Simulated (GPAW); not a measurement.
# How much light does one layer of GaSe absorb?

A sheet of GaSe, a = 3.853 Å in the plane. Its cell was built from a single layer of InSe, with all In replaced by Ga. The response was computed with revPBE in GPAW, with local fields in the random-phase approximation (RPA), on a mesh of 24 × 24 × 1 k-points, with Lorentzian lines of 0.30 eV full width, widened afterwards by a Gaussian of 0.24 eV to dampen the ripples of the k-mesh. The curve is for a free sheet in a vacuum, with light falling on it at a right angle.

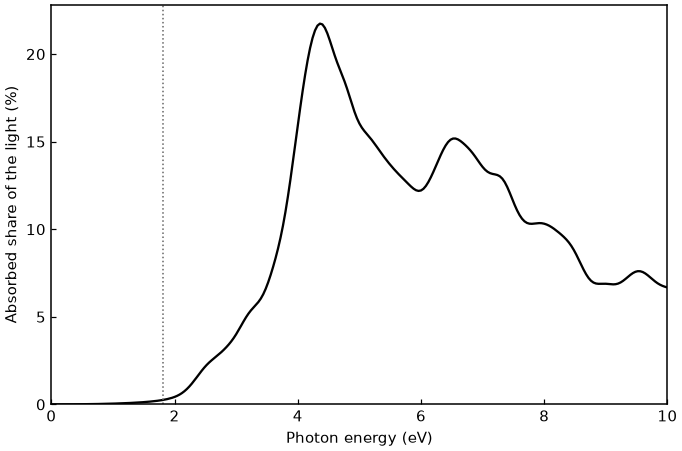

The dotted line marks the smallest vertical gap on the mesh, 1.81 eV. In the range drawn absorption is strongest at 4.4 eV, where the sheet takes up 21.7 % of the light. At 3 eV it absorbs 4.0 %.

Small bumps, above all near the onset, can be left over from the k-mesh. The attraction between electron and hole, which binds excitons especially strongly in sheets, is left out. revPBE as a rule gives too small a gap, which the missing attraction, strong in sheets, offsets in part.

Wall times in the study that this comes from, which may hold more runs than are used here (GPAW, revPBE, GaSe, 4 atoms, cutoff 400 eV), all on 1 thread of Arm Neoverse V1, shared host:

| run | k-mesh | local-field cutoff | wall time |
| --- | --- | --- | --- |
| SCF | 7×7×1 | – | 12 s |
| states at fixed density | 24×24×1 | – | 7.2 min |
| dielectric function | 24×24×1 | 80 eV | 2.1 min |

Each time is that of one step. Some steps read the files of earlier runs, which need not all be listed here.
